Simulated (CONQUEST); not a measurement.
**MgBr2: converge calculation**

The run: converge calculation of MgBr2 (slab, 12 atoms in the cell). Method and program: Kohn-Sham DFT of a periodic cell, PBE, PseudoDojo NC PBE, no spin polarisation (CONQUEST 1.3).

The structure derives from an entry of the Crystallography Open Database. It belongs to a series of runs on one base structure; here: smearing_width = 0.005.

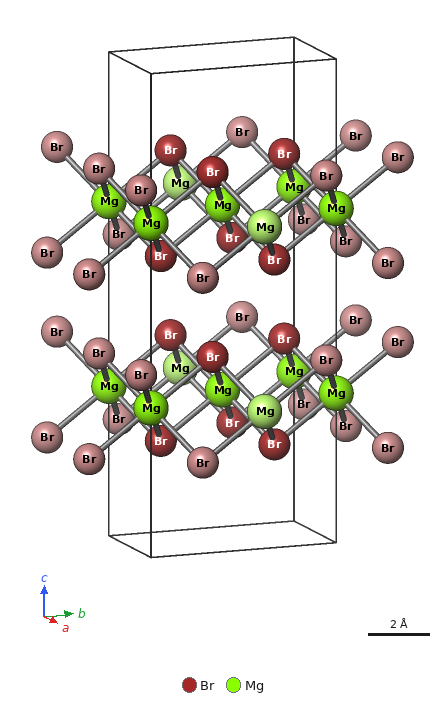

The structure (ball-and-stick view of the cell of the calculation, with the vacuum cut short, seen slightly off an axis; neighbours outside the cell are drawn fainter). An atom can appear more than once, as a periodic image.

**Input file**
```
IO.Title MgBr2
IO.Coordinates coords.dat
IO.FractionalAtomicCoords T
IO.Iprint 2
IO.Iprint_init 1
General.NumberOfSpecies 2
General.PseudopotentialType hamann
AtomMove.TypeOfRun static
AtomMove.FullStress T
Grid.GridCutoff 120
DM.SolutionMethod diagon
Diag.MPMesh T
Diag.GammaCentred T
Diag.MPMeshX 7
Diag.MPMeshY 4
Diag.MPMeshZ 1
Diag.kT 0.00018375
minE.SCTolerance 1e-6
SC.MaxIters 100
IO.AtomChargeOutput T
SC.KerkerPreCondition T
SC.KerkerFactor 0.3
SC.LinearMixingFactor 0.3
%block ChemicalSpeciesLabel
1 79.900 Br
2 24.310 Mg
%endblock
```

Launch command:
```bash
OMP_NUM_THREADS=1 Conquest
```

**Log**
```
Simulation cell dimensions:     7.1999 a0 x    12.4705 a0 x    46.0904 a0

      Atomic coordinates (a0)
         Atom         X         Y         Z  Species
            1    0.0000    4.1568   31.9175        1
            2    3.5999   10.3921   31.9175        1
            3    0.0000    0.0000   28.9601        2
            4    3.5999    6.2353   28.9601        2
            5    0.0000    8.3137   26.0026        1
            6    3.5999    2.0784   26.0026        1
            7    0.0000    4.1568   20.0878        1
            8    3.5999   10.3921   20.0878        1
            9    0.0000    0.0000   17.1304        2
           10    3.5999    6.2353   17.1304        2
           11    0.0000    8.3137   14.1729        1
           12    3.5999    2.0784   14.1729        1

         Monkhorst-Pack mesh:   7 x   4 x   1 gamma-centred
        This calculation includes non-local pseudopotentials,
         with a maximum core radius of      9.03060065

    Job title: MgBr2
    Job to be run: static calculation

    Ground state search:
      Support functions represented with PAO basis
      1:1 PAO to SF mapping
      Non-spin-polarised electrons
      Solving for the K matrix using diagonalisation
      Using Fermi-Dirac smearing

    Integration grid size:     36 x   64 x  240

    Integration grid spacing:  0.200 a0 x 0.195 a0 x 0.192 a0

    Number of species:  2
    --------------------------------------------------------
    |   #  mass (au)  Charge (e)  SF Rad (a0)  NSF  Label  |
    --------------------------------------------------------
    |   1     79.900       7.000        6.200    9  Br     |
    |   2     24.310      10.000        9.400    8  Mg     |
    --------------------------------------------------------
          SCF tolerance:                 0.00000100
          SCF iterations:               100

    The functional used will be GGA PBE96

           radial cut-off to be used is taken to be max PAO cut-off radius for this species:    5.967027

           greatest ang. mom. for making density from PAOs:  2

           radial cut-off to be used is taken to be max PAO cut-off radius for this species:    9.030601

           greatest ang. mom. for making density from PAOs:  1
    Minimum blocs/proc is     8640. Maximum blocs/proc is     8640
    set_atom_dens: In set_atomic_density, electrons :      96.000000000000
 matrix_size & matrix_size_padH =          104         104

    Screened ion int: energy:    -270.152588251727 Ha

    new_SC_potl: Starting.  Tolerance:  0.10000E-05

    PulayMixSC: Starting Pulay mixing, A_up =  0.300 A_dn =  0.300
    PulayMixSC: Spin non-polarised calculation.
    PulayMixSC: with Kerker preconditioning, q0 =  0.300
          Harris-Foulkes Energy            :      -363.992906945047707 Ha
          (TS=0 as O(N) or entropic contribution is negligible)
          DFT Total Energy                 :      -363.893139207680576 Ha
          Total number of electrons        :        96.000000000002913
    PulayMixSC: Pulay iteration     1 residual:              0.12666E-02
          Harris-Foulkes Energy            :      -363.981998117793012 Ha
          (TS=0 as O(N) or entropic contribution is negligible)
          DFT Total Energy                 :      -363.899376746006283 Ha
          Total number of electrons        :        96.000021862609188
    PulayMixSC: Pulay iteration     2 residual:              0.10929E-02
          Harris-Foulkes Energy            :      -363.944763740509018 Ha
          (TS=0 as O(N) or entropic contribution is negligible)
          DFT Total Energy                 :      -363.922480077223838 Ha
          Total number of electrons        :        96.000109304716034
    PulayMixSC: Pulay iteration     3 residual:              0.48519E-03
          Harris-Foulkes Energy            :      -363.934274841513172 Ha
          (TS=0 as O(N) or entropic contribution is negligible)
          DFT Total Energy                 :      -363.931011597048666 Ha
          Total number of electrons        :        96.000049665068332
    PulayMixSC: Pulay iteration     4 residual:              0.14349E-03
          Harris-Foulkes Energy            :      -363.933229771745346 Ha
          (TS=0 as O(N) or entropic contribution is negligible)
          DFT Total Energy                 :      -363.932226815812385 Ha
          Total number of electrons        :        96.000072996646523
    PulayMixSC: Pulay iteration     5 residual:              0.82031E-04
          Harris-Foulkes Energy            :      -363.933003872958693 Ha
          (TS=0 as O(N) or entropic contribution is negligible)
          DFT Total Energy                 :      -363.932370882068653 Ha
          Total number of electrons        :        96.000080798003822
    PulayMixSC: Pulay iteration     6 residual:              0.64068E-04
          Harris-Foulkes Energy            :      -363.932650670901978 Ha
          (TS=0 as O(N) or entropic contribution is negligible)
          DFT Total Energy                 :      -363.932608448739529 Ha
          Total number of electrons        :        96.000056559751371
    PulayMixSC: Pulay iteration     7 residual:              0.32663E-04
          Harris-Foulkes Energy            :      -363.932644285834499 Ha
          (TS=0 as O(N) or entropic contribution is negligible)
          DFT Total Energy                 :      -363.932620787012695 Ha
          Total number of electrons        :        96.000058899294430
    PulayMixSC: Pulay iteration     8 residual:              0.29666E-04
          Harris-Foulkes Energy            :      -363.932666712702940 Ha
          (TS=0 as O(N) or entropic contribution is negligible)
          DFT Total Energy                 :      -363.932661564766988 Ha
          Total number of electrons        :        96.000076975779251
    PulayMixSC: Pulay iteration     9 residual:              0.17552E-04
          Harris-Foulkes Energy            :      -363.932681695589110 Ha
          (TS=0 as O(N) or entropic contribution is negligible)
          DFT Total Energy                 :      -363.932680612483296 Ha
          Total number of electrons        :        96.000073822320687
    PulayMixSC: Pulay iteration    10 residual:              0.15310E-04
          Harris-Foulkes Energy            :      -363.932698320552561 Ha
          (TS=0 as O(N) or entropic contribution is negligible)
          DFT Total Energy                 :      -363.932689922029169 Ha
          Total number of electrons        :        96.000071124467453
[... 35 further cycles ...]
    PulayMixSC: Pulay iteration    46 residual:              0.15475E-05
          Harris-Foulkes Energy            :      -363.932732949543777 Ha
          (TS=0 as O(N) or entropic contribution is negligible)
          DFT Total Energy                 :      -363.932721325024886 Ha
          Total number of electrons        :        96.000068568968516
    PulayMixSC: Pulay iteration    47 residual:              0.15014E-05
          Harris-Foulkes Energy            :      -363.932732498430539 Ha
          (TS=0 as O(N) or entropic contribution is negligible)
          DFT Total Energy                 :      -363.932721499634852 Ha
          Total number of electrons        :        96.000068463619556
    PulayMixSC: Pulay iteration    48 residual:              0.14617E-05
          Harris-Foulkes Energy            :      -363.932731880505685 Ha
          (TS=0 as O(N) or entropic contribution is negligible)
          DFT Total Energy                 :      -363.932721707954215 Ha
          Total number of electrons        :        96.000068091801339
    PulayMixSC: Pulay iteration    49 residual:              0.14119E-05
          Harris-Foulkes Energy            :      -363.932729754689433 Ha
          (TS=0 as O(N) or entropic contribution is negligible)
          DFT Total Energy                 :      -363.932722344796503 Ha
          Total number of electrons        :        96.000068589002680
    PulayMixSC: Pulay iteration    50 residual:              0.12449E-05
          Harris-Foulkes Energy            :      -363.932729395605179 Ha
          (TS=0 as O(N) or entropic contribution is negligible)
          DFT Total Energy                 :      -363.932722457104205 Ha
          Total number of electrons        :        96.000068661978432
    PulayMixSC: Pulay iteration    51 residual:              0.12096E-05
          Harris-Foulkes Energy            :      -363.932728599777533 Ha
          (TS=0 as O(N) or entropic contribution is negligible)
          DFT Total Energy                 :      -363.932722714767010 Ha
          Total number of electrons        :        96.000068441955491
    PulayMixSC: Pulay iteration    52 residual:              0.11217E-05
          Harris-Foulkes Energy            :      -363.932728149576121 Ha
          (TS=0 as O(N) or entropic contribution is negligible)
          DFT Total Energy                 :      -363.932722857408351 Ha
          Total number of electrons        :        96.000068050721595
    PulayMixSC: Pulay iteration    53 residual:              0.10646E-05
          Harris-Foulkes Energy            :      -363.932727877994580 Ha
          (TS=0 as O(N) or entropic contribution is negligible)
          DFT Total Energy                 :      -363.932722943185809 Ha
          Total number of electrons        :        96.000068245813367
    PulayMixSC: Pulay iteration    54 residual:              0.10248E-05
          Harris-Foulkes Energy            :      -363.932727603147669 Ha
          (TS=0 as O(N) or entropic contribution is negligible)
          DFT Total Energy                 :      -363.932723024873326 Ha
          Total number of electrons        :        96.000068555697155
    PulayMixSC: Pulay iteration    55 residual:              0.98558E-06
    PulayMixSC: Reached SCF tolerance of  0.98558E-06 after     55 iterations
      | Number of electrons      =        96.000069
      |* band energy as 2Tr[K.H] =       -93.538436064442664 Ha
      |  screened ion-ion energy =      -270.152588251727138 Ha
      |  Ha correction           =         2.431084074931738 Ha
      |  XC correction           =        -2.672819125602892 Ha
      |* Harris-Foulkes energy   =      -363.932727603147669 Ha
      |* DFT total energy        =      -363.932723024873326 Ha
      |  estimated accuracy      =        -0.000004578274343 Ha

    force: Forces on atoms (Ha/a0)
    force:  Atom   X              Y              Z
    force:     1  -0.0000000000   0.0000024072   0.0026000388
    force:     2  -0.0000000000   0.0000024072   0.0026000388
    force:     3   0.0000000000  -0.0000061317  -0.0227240784
    force:     4  -0.0000000000  -0.0000061317  -0.0227240784
    force:     5  -0.0000000000   0.0000439417  -0.0010754887
    force:     6  -0.0000000000   0.0000439417  -0.0010754887
    force:     7  -0.0000000000  -0.0000439417   0.0010754887
    force:     8   0.0000000000  -0.0000439417   0.0010754887
    force:     9  -0.0000000000   0.0000061317   0.0227240784
    force:    10  -0.0000000000   0.0000061317   0.0227240784
    force:    11  -0.0000000000  -0.0000024072  -0.0026000388
    force:    12   0.0000000000  -0.0000024072  -0.0026000388

    force: Maximum force :        0.02272408(Ha/a0) on atom         4 in z direction
    force: Force Residual:        0.01321997 Ha/a0
    force: Total stress:         -1.28446611     0.00000000     0.00000000 GPa
                             0.00000000    -1.37528728     0.00432081
                             0.00000000     0.00432081    -0.56751961
    force: Average pressure:      1.07575767 GPa

    force: Finished force
    get_E_and_F: Change in energy during last step of electronic optimisation:  0.27485E-06

    BIBLIOGRAPHY: Please consider citing the following references in the conquest.bib file

    CONQUEST:         Bowler2002pt, Miyazaki2004, Nakata2020
    Basis:            Bowler2019
    DM:               Bowler:2006xr
    Pseudopotentials: Hamann2013, Bowler2019
    XC functional:    Perdew1996
```

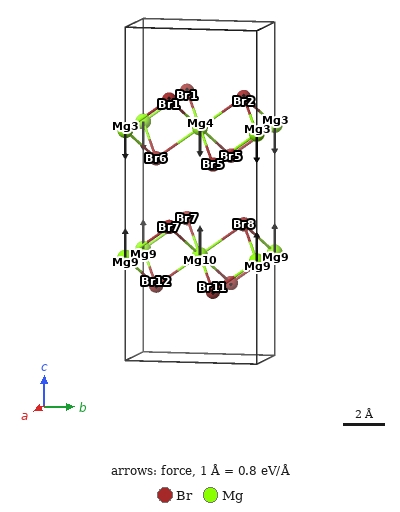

Forces on the atoms as black arrows (ball-and-stick view of the cell of the calculation, with the vacuum cut short, seen slightly off an axis; atoms are numbered from 1 in the order of the input); the smallest are left out. The largest act on all 4 Mg atoms (1.17 eV/Å). The geometry is not a stationary point of this energy.

**Results in brief**

- outcome: converged
- electrons treated: 96
- free energy: −9903.1140 eV
- gap on the k-point mesh: 4.98 eV
- largest force (length of the vector): 1.169 eV/Å
- hardware: 1 thread of AMD EPYC (Zen 3), 24 GiB of memory available, shared host
- wall time: 2.6 min
- peak memory: 1 GiB

**Notes**

Points of doubt noted for this run: small atomic basis.
